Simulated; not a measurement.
# Structure of KCd₄As₃

KCd₄As₃, trigonal, space group R3̄m (No. 166); a = 4.497 Å and c = 36.212 Å. Cell and atoms were relaxed with r²SCAN.

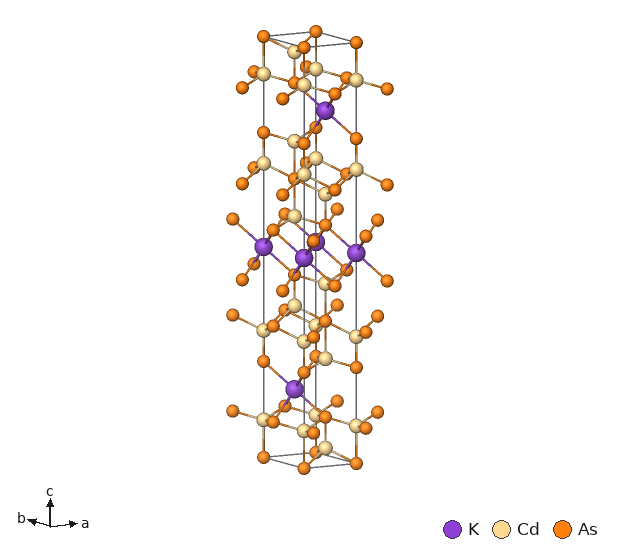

Thin lines mark the conventional cell. Atoms beyond the cell are drawn where they complete the neighbours of those inside.

## Questions

1. How many As atoms surround each K, and how are they arranged?
2. How many As atoms surround each Cd, and how are they arranged?

## Answers

1. Six As, at the corners of a distorted octahedron, 3.42 Å away.
2. Four As, at the corners of a distorted tetrahedron, 2.66–3.23 Å away.

The structure is taken as given: this run doesn't tell whether it is the form that the compound takes at room conditions.

Run time: 11 min on 1 thread of Arm Neoverse V2, shared host (cell relaxation, r2SCAN, KCd4As3, 8 atoms, k-mesh 10×10×10, cutoff 500 eV).
